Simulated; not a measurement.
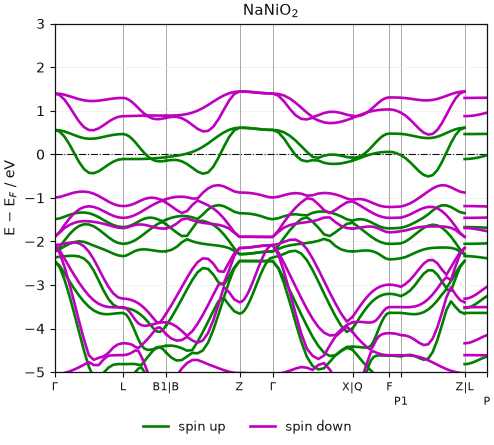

Band structure. Energies are counted from the Fermi level.

> What lattice type does the k path imply?

A rhombohedral lattice: the path Γ–L–B1|B–Z–Γ–X|Q–F–P1–Z|L–P runs through the special points of its Brillouin zone.

The material is NaNiO$_{2}$, space group R-3m, 4 atoms in the primitive cell; a = 2.945 Å, c = 15.519 Å (hexagonal axes).

Method: PBEsol, built-in PAW, collinear spin, ferromagnetic start, no spin-orbit coupling, 10×10×10 k mesh, 420 eV cutoff, Fermi-Dirac smearing of 0.05 eV.

> Metal or insulator? Look at both spins.

A half-metal: spin-up bands cross the Fermi level, while the spin-down bands leave a gap of 1.16 eV along the path around it. The cell's moment is 1.0 μB, a whole number as a half-metal requires.

> Which levels at F lie nearest to the Fermi level?

At F the nearest levels lie 1.21 eV below and 0.06 eV above the Fermi level.

The run ends ferromagnetic, with 1.00 μB a cell. A cell with one magnetic atom can't hold antiferromagnetic order, which such compounds often take. Semilocal functionals often make such compounds metallic where correlation or magnetic order opens a gap, which also shifts bond lengths. The PAW data sets were made with another functional. Most measured crystals of this composition in the Crystallography Open Database have another space group (No. 12). Bands are joined in order of energy, so crossings between the computed points show as kinks or gaps. In reduced coordinates of the cell that was run, L is (0.5, 0, 0), B1 is (0.5, 0.185, −0.185), B is (0.815, 0.5, 0.185), Z is (0.5, 0.5, 0.5), X is (0.342, 0, −0.342), Q is (0.658, 0.342, 0), F is (0.5, 0.5, 0), P1 is (0.658, 0.658, 0.185) and P is (0.815, 0.342, 0.342).

Run time: the PBEsol band structure behind this (4 atoms in its input) took 8.1 s of wall time on 2 threads of Intel Xeon 6975P-C (Granite Rapids), with a peak memory of 0.54 GiB. Command: `dft run input.yaml --threads 2 --pin off --max-ram 5632MiB --backend cpu --events-out ev --progress --plain --runs-dir out`. The host was shared, so the time is rough. The program was a development build.
